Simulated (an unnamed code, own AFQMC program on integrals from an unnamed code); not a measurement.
# GeH− (singlet): quantum Monte Carlo beside coupled cluster at distance Ge1–H2 = 2.269 Å, aug-cc-pVDZ, part 2 of 3

unnamed code, Gaussian basis, and an in-house AFQMC program on its integrals; all values are calculated; aug-cc-pVDZ, frozen cores. The steps go on from the part before.

### Step 12. B2PLYP (unrestricted)

in.yaml

```yaml
crystal:
  periodic: [false, false, false]
  atoms:
    - {symbol: Ge, position_ang: [0.000000, 0.000000, 0.000000]}
    - {symbol: H, position_ang: [0.000000, 0.000000, 2.269000]}
basis:
  gaussian: {orbitals: aug-cc-pVDZ}
total_charge: -1
magnetization: {spin_polarized: true, initial_magnetization: 0}
hamiltonian: {xc: {name: B2PLYP}}
correlation: {electrons: outside_noble_gas}
```

Started as:

```console
$ dft run in.yaml --threads 1 --pin off --events-out ev --progress --plain --max-ram 5632MiB --backend cpu
```

What it wrote (excerpt; [...] marks lines left out):

```text
Functional definition: B2PLYP
  name "B2PLYP"
  cite "Grimme, J. Chem. Phys. 124, 034108 (2006) doi:10.1063/1.2148954"
  cite "Becke, Phys. Rev. A 38, 3098 (1988) doi:10.1103/PhysRevA.38.3098"
  cite "Lee, Yang & Parr, Phys. Rev. B 37, 785 (1988) doi:10.1103/PhysRevB.37.785"
[...]
493 factors; integrals over basis functions are off by at most 8.1e-4 eV
[...]
mean field -56519.50998433 eV, -2077.0536816242 hartree, gradient 1.7e-6 eV, S^2 1.011531; 5 other end points of the search recorded, 0 dependent functions left out
14 core orbitals not correlated: weight in the atoms' cores, before any rotation towards them, 1.000 or more for the frozen orbitals, at most 0.000 for the correlated occupied ones
reference -56519.51008597 eV, -2077.0536853594 hartree; 3, 3 occupied and 28, 28 virtual orbitals, 493 factors
second order -2.77963304 eV of doubles, -0.00000000 eV of singles
Total energy: -56520.26058689 eV, -2077.0812657596 hartree
```

Run time: 2.2 s. Hardware: 1 thread of AMD EPYC 7R13 (Zen 3), shared host; peak memory 1.5 GiB.

From the report: ⟨S²⟩ of the determinant 1.012 (pure singlet: 0.00). The determinant is far from a pure spin state, so its energy mixes those of several spin states (harmless only where they are near-degenerate, as at dissociation).

### Step 13. Phaseless AFQMC, CISD trial on RHF

It reads the integrals that the CCSD(T) run on this determinant wrote.

Started as:

```console
$ afqmc ham --method phaseless --trial cisd --walkers 4000 --populations 20 --least-time 60 --time-step 0.005 --steps-per-block 50 --equilibration-blocks 40 --max-blocks 4000 --target-error 0.00029 --factor-cut 1e-05 --seed 2612 --release-times 0.24,0.51,0.99,1.62,2.4 --release-step 0.03 --release-every 3 --taylor-order 6
```

What it wrote:

```text
orbitals 31  electrons 3 3  factors 210 of 493
reference energy -2075.80427001 Eh
CCSD correlation -0.12019367 Eh in 14 cycles, weight of the determinant in the CISD state 0.8212
energy of the start -2075.924461 Eh
 block  time / (1/Eh)  mean weight  energy / Eh
     1     0.250  1.0001  -2075.923471
     2     0.500  1.0000  -2075.923498
     3     0.750  0.9999  -2075.923944
     4     1.000  1.0000  -2075.924548
     5     1.250  1.0000  -2075.925141
     6     1.500  1.0001  -2075.925628
     7     1.750  1.0000  -2075.926097
     8     2.000  1.0000  -2075.926655
     9     2.250  1.0001  -2075.926939
    10     2.500  0.9999  -2075.927431
    11     2.750  0.9999  -2075.927810
    13     3.250  0.9998  -2075.928054
    15     3.750  0.9999  -2075.928166
    17     4.250  1.0000  -2075.928886
    19     4.750  1.0000  -2075.929071
    21     5.250  1.0001  -2075.928874
    23     5.750  0.9999  -2075.929274
    25     6.250  1.0000  -2075.929501
    27     6.750  1.0000  -2075.929234
    29     7.250  1.0000  -2075.929041
    31     7.750  0.9999  -2075.929206
    33     8.250  1.0001  -2075.929745
    35     8.750  1.0001  -2075.929430
    37     9.250  0.9998  -2075.929920
    39     9.750  1.0000  -2075.929988
    41    10.250  1.0000  -2075.930020
    43    10.750  0.9999  -2075.929901
    45    11.250  0.9999  -2075.930463
    47    11.750  1.0000  -2075.930596
    49    12.250  1.0000  -2075.930198
    51    12.750  1.0000  -2075.930024
    53    13.250  0.9999  -2075.929984
    55    13.750  1.0001  -2075.930683
    57    14.250  1.0000  -2075.930516
    59    14.750  1.0000  -2075.930859
    61    15.250  1.0001  -2075.929904
    63    15.750  1.0000  -2075.930428
    65    16.250  0.9999  -2075.930826
    67    16.750  0.9999  -2075.930956
    69    17.250  1.0000  -2075.930377
    71    17.750  1.0002  -2075.930024
    73    18.250  1.0000  -2075.931063
    75    18.750  0.9999  -2075.930776
    77    19.250  0.9999  -2075.931557
    79    19.750  0.9999  -2075.931578
    81    20.250  1.0001  -2075.931866
    83    20.750  0.9998  -2075.931541
    85    21.250  1.0001  -2075.931096
    87    21.750  1.0002  -2075.930851
    89    22.250  1.0002  -2075.930977
error from the spread of 20 populations
released: time / (1/Eh)  energy / Eh  error  mean overlap
  0.24  -2075.930961  0.000195  1.0009
  0.51  -2075.931159  0.000179  0.9990
  0.99  -2075.931356  0.000153  0.9982
  1.62  -2075.931647  0.000153  0.9988
  2.40  -2075.931706  0.000167  1.0031
energy -2075.930688 +/- 0.000211 Eh
```

Hardware: 1 × NVIDIA H100 80GB HBM3 with 2 threads of AMD EPYC 7R13 (Zen 3), shared host.

Energy -56488.9518 ± 0.0057 eV. Caveats: constraint bias not in the error.

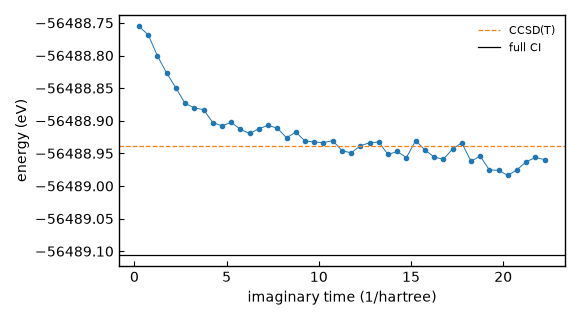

Block energies along the walk.

### Step 14. Phaseless AFQMC, CID trial on RHF (settings varied)

It reads the integrals that the CCSD(T) run on this determinant wrote.

Started as:

```console
$ afqmc ham --method phaseless --trial cid --walkers 20 --populations 1 --least-time 40 --time-step 0.01 --steps-per-block 5 --equilibration-blocks 120 --max-blocks 1200 --target-error 0.00116 --factor-cut 1e-05 --seed 3504 --release-times 0.2,0.4 --release-step 0.1 --release-every 20 --taylor-order 4
```

What it wrote:

```text
orbitals 31  electrons 3 3  factors 210 of 493
reference energy -2075.80427001 Eh
CCSD correlation -0.12019367 Eh in 14 cycles, weight of the determinant in the CISD state 0.8212
energy of the start -2075.924508 Eh
 block  time / (1/Eh)  mean weight  energy / Eh
     1     0.050  0.9975  -2075.924047
     2     0.100  0.9988  -2075.924053
     3     0.150  1.0027  -2075.923847
     4     0.200  0.9972  -2075.923742
     5     0.250  1.0044  -2075.923621
     6     0.300  0.9963  -2075.923716
     7     0.350  0.9978  -2075.923401
     8     0.400  1.0033  -2075.922940
     9     0.450  0.9973  -2075.923208
    10     0.500  0.9986  -2075.923125
    24     1.200  0.9962  -2075.925272
    47     2.350  1.0013  -2075.930345
    70     3.500  1.0025  -2075.928006
    93     4.650  0.9992  -2075.925550
   116     5.800  1.0045  -2075.934741
   139     6.950  0.9976  -2075.925361
   162     8.100  1.0009  -2075.926276
   185     9.250  0.9988  -2075.926114
   208    10.400  0.9989  -2075.932748
   231    11.550  0.9995  -2075.938412
   254    12.700  0.9987  -2075.937916
   277    13.850  1.0016  -2075.950494
   300    15.000  1.0090  -2075.937505
   323    16.150  0.9972  -2075.943132
   346    17.300  1.0035  -2075.929151
   369    18.450  1.0030  -2075.929297
   392    19.600  1.0004  -2075.928649
   415    20.750  0.9991  -2075.927263
   438    21.900  0.9970  -2075.927473
   461    23.050  1.0008  -2075.930443
   484    24.200  1.0033  -2075.945444
   507    25.350  0.9981  -2075.929509
   530    26.500  0.9972  -2075.929033
   553    27.650  0.9965  -2075.929438
   576    28.800  1.0006  -2075.941038
   599    29.950  1.0046  -2075.930917
   622    31.100  0.9938  -2075.958664
   645    32.250  0.9942  -2075.932317
   668    33.400  1.0033  -2075.929187
   691    34.550  0.9987  -2075.926626
   714    35.700  0.9922  -2075.943454
   737    36.850  1.0029  -2075.937767
   760    38.000  0.9959  -2075.930994
   783    39.150  1.0002  -2075.924729
   806    40.300  1.0035  -2075.933304
   829    41.450  0.9969  -2075.935442
   852    42.600  1.0008  -2075.931122
   875    43.750  1.0021  -2075.956485
   898    44.900  1.0020  -2075.935673
blocks merged  error / Eh  count
     1  0.000253  800
     2  0.000341  400
     4  0.000465  200
     8  0.000625  100
    16  0.000827  50
    32  0.001012  25
    64  0.000974  12
released: time / (1/Eh)  energy / Eh  error  mean overlap
  0.20  -2075.932874  0.001258  0.9872
  0.40  -2075.933792  0.001283  0.9740
energy -2075.932834 +/- 0.001012 Eh
```

Energy -56489.0102 ± 0.0275 eV. Caveats: constraint bias not in the error.

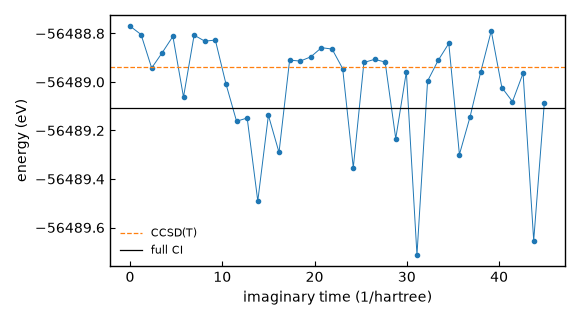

Block energies along the walk.

### Step 15. Phaseless AFQMC, single-determinant trial on RHF (settings varied)

It reads the integrals that the CCSD(T) run on this determinant wrote.

Started as:

```console
$ afqmc ham --method phaseless --trial hf --walkers 80 --populations 1 --least-time 40 --time-step 0.0025 --steps-per-block 10 --equilibration-blocks 240 --max-blocks 1600 --target-error 0.00116 --factor-cut 0.0001 --seed 4957 --taylor-order 8
```

What it wrote:

```text
orbitals 31  electrons 3 3  factors 176 of 493
reference energy -2075.80427001 Eh
CCSD correlation -0.12018886 Eh in 14 cycles, weight of the determinant in the CISD state 0.8212
energy of the start -2075.804270 Eh
 block  time / (1/Eh)  mean weight  energy / Eh
     1     0.025  1.0004  -2075.807634
     2     0.050  1.0001  -2075.810153
     3     0.075  1.0004  -2075.812694
     4     0.100  1.0001  -2075.816782
     5     0.125  1.0001  -2075.820285
     6     0.150  1.0002  -2075.823433
     7     0.175  1.0000  -2075.826233
     8     0.200  1.0005  -2075.828938
     9     0.225  1.0006  -2075.830769
    10     0.250  0.9999  -2075.832045
    46     1.150  0.9999  -2075.885592
    91     2.275  0.9999  -2075.909371
   136     3.400  1.0004  -2075.909815
   181     4.525  1.0001  -2075.912906
   226     5.650  0.9994  -2075.918703
   271     6.775  1.0005  -2075.921863
   316     7.900  1.0006  -2075.925776
   361     9.025  0.9998  -2075.914857
   406    10.150  0.9995  -2075.932187
   451    11.275  1.0001  -2075.959931
   496    12.400  0.9993  -2075.928622
   541    13.525  1.0004  -2075.914153
   586    14.650  0.9997  -2075.935956
   631    15.775  1.0010  -2075.920234
   676    16.900  1.0001  -2075.915325
   721    18.025  1.0004  -2075.908565
   766    19.150  1.0003  -2075.956662
   811    20.275  1.0008  -2075.928122
   856    21.400  1.0002  -2075.918447
   901    22.525  1.0006  -2075.941458
   946    23.650  1.0009  -2075.967899
   991    24.775  0.9988  -2075.921318
  1036    25.900  1.0002  -2075.919465
  1081    27.025  1.0001  -2075.942316
  1126    28.150  1.0002  -2075.906582
  1171    29.275  1.0001  -2075.952018
  1216    30.400  0.9995  -2075.931780
  1261    31.525  0.9992  -2075.919425
  1306    32.650  1.0003  -2075.926438
  1351    33.775  0.9995  -2075.944071
  1396    34.900  0.9997  -2075.915482
  1441    36.025  1.0006  -2075.919325
  1486    37.150  1.0000  -2075.915700
  1531    38.275  1.0008  -2075.925811
  1576    39.400  1.0000  -2075.938611
  1621    40.525  1.0008  -2075.916070
  1666    41.650  0.9998  -2075.901129
  1711    42.775  0.9999  -2075.916012
  1756    43.900  1.0000  -2075.915606
  1801    45.025  1.0007  -2075.945996
blocks merged  error / Eh  count
     1  0.000484  1561
     2  0.000648  780
     4  0.000853  390
     8  0.001139  195
    16  0.001424  97
    32  0.001839  48
    64  0.002001  24
   128  0.002387  12
energy -2075.926050 +/- 0.002001 Eh
```

Hardware: 1 × NVIDIA H100 80GB HBM3 with 2 threads of AMD EPYC 7R13 (Zen 3), shared host.

Energy -56488.8256 ± 0.0544 eV. Caveats: constraint bias not in the error; error above the target.

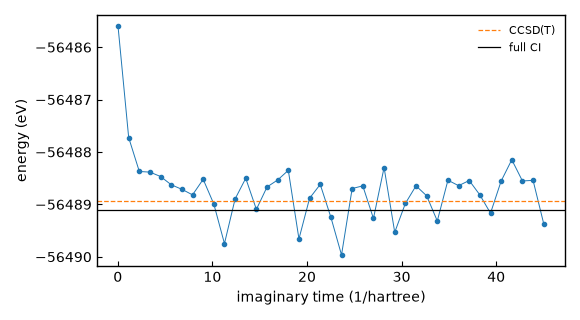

Block energies along the walk.

### Step 16. UHF

in.yaml: that of step 12 with these lines changed.

```diff
@@ -9,3 +9,3 @@
 magnetization: {spin_polarized: true, initial_magnetization: 0}
-hamiltonian: {xc: {name: B2PLYP}}
-correlation: {electrons: outside_noble_gas}
+hamiltonian: {xc: hf}
+output: {orbitals: {seedname: orbitals}}
```

Started as:

```console
$ dft run in.yaml --threads 1 --pin off --events-out ev --progress --plain --max-ram 16896MiB --backend cuda --devices 0, --max-vram 18GiB
```

What it wrote (excerpt; [...] marks lines left out):

```text
Functional definition: HF
  name "HF"
  cite "Fock, Z. Phys. 61, 126 (1930) doi:10.1007/BF01340294"
  parent pbe
[...]
493 factors; integrals over basis functions are off by at most 8.1e-4 eV
[...]
mean field -56486.58271232 eV, -2075.8436266967 hartree, gradient 5.0e-6 eV, S^2 1.028714; 3 other end points of the search recorded, 0 dependent functions left out
reference -56486.58271232 eV, -2075.8436266967 hartree; 17, 17 occupied and 28, 28 virtual orbitals, 493 factors
Total energy: -56486.58271232 eV, -2075.8436266967 hartree
```

It took 3.1 s on 1 × NVIDIA H100 80GB HBM3 with 1 thread of AMD EPYC 7R13 (Zen 3), shared host; peak host memory 1.5 GiB.

From the report: ⟨S²⟩ of the determinant 1.029 (pure singlet: 0.00). The determinant is far from a pure spin state, so its energy mixes those of several spin states (harmless only where they are near-degenerate, as at dissociation).

### Step 17. CCSD(T) on UHF

in.yaml: that of step 16 with these lines changed.

```diff
@@ -9,3 +9,2 @@
 magnetization: {spin_polarized: true, initial_magnetization: 0}
-hamiltonian: {xc: hf}
-output: {orbitals: {seedname: orbitals}}
+correlation: {method: ccsd_t, electrons: outside_noble_gas, hamiltonian_folder: ham}
```

Launched as before.

What it wrote (excerpt; [...] marks lines left out):

```text
Functional definition: HF
  name "HF"
  cite "Fock, Z. Phys. 61, 126 (1930) doi:10.1007/BF01340294"
  parent pbe
[...]
493 factors; integrals over basis functions are off by at most 8.1e-4 eV
[...]
mean field -56486.58271232 eV, -2075.8436266967 hartree, gradient 1.5e-6 eV, S^2 1.028714; 17 other end points of the search recorded, 0 dependent functions left out
determinant -56486.58271232 eV, -2075.8436266967 hartree, with singles and doubles -56489.40542521 eV, -2075.9473594821 hartree
[...]
second order -2.05061598 eV of doubles, -0.00000000 eV of singles
cycle   1  -2.82475163 eV  change   -2.0e-3 eV  update   7.9e-3
[...]
cycle  11  -2.84812076 eV  change   -4.6e-6 eV  update   3.7e-6
perturbative correction -0.16279944 eV, -0.0059827692 hartree
WARN: the results are in doubt because among natural orbitals full CI differs from the method by +0.455 eV
Total energy: -56489.59363252 eV, -2075.9542759733 hartree
In doubt: among natural orbitals full CI differs from the method by +0.455 eV
```

Run time: 6.5 s. Hardware: 1 × NVIDIA H100 80GB HBM3 with 1 thread of AMD EPYC 7R13 (Zen 3), shared host; peak host memory 1.5 GiB.

From the report: ⟨S²⟩ of the determinant 1.029 (pure singlet: 0.00); correlation -3.0109 eV; T1 0.029; largest double amplitude 0.15. The determinant is far from a pure spin state, so its energy mixes those of several spin states (harmless only where they are near-degenerate, as at dissociation). Mind the lines of doubt at the end of the log.

This run also writes the integrals to the folder ham.

### Step 18. Full CI in the symmetry of the determinant

in.yaml

```yaml
crystal:
  periodic: [false, false, false]
  atoms:
    - {symbol: Ge, position_ang: [0.000000, 0.000000, 0.000000]}
    - {symbol: H, position_ang: [0.000000, 0.000000, 2.269000]}
basis:
  gaussian: {orbitals: aug-cc-pVDZ, occupation: {up: {"A1": 9, "A2": 1, "B1": 4, "B2": 3}, down: {"A1": 9, "A2": 1, "B1": 3, "B2": 4}}}
total_charge: -1
correlation: {method: fci, electrons: outside_noble_gas}
```

The command is unchanged.

What it wrote:

```text
Functional definition: HF
  name "HF"
  cite "Fock, Z. Phys. 61, 126 (1930) doi:10.1007/BF01340294"
  parent pbe
  exchange = exact_x
  correlation = 0
795 factors; integrals over basis functions are off by at most 1.7e-7 eV
Error: restricted determinants cannot hold 4 alpha and 3 beta electrons in irrep 1 (counted from 0)
```

Run time: 1 s. Hardware: 1 × NVIDIA H100 80GB HBM3 with 1 thread of AMD EPYC 7R13 (Zen 3), shared host; peak host memory 1.5 GiB.

The run was refused; it gives no energy for the table.

[end of part 2 of 3]
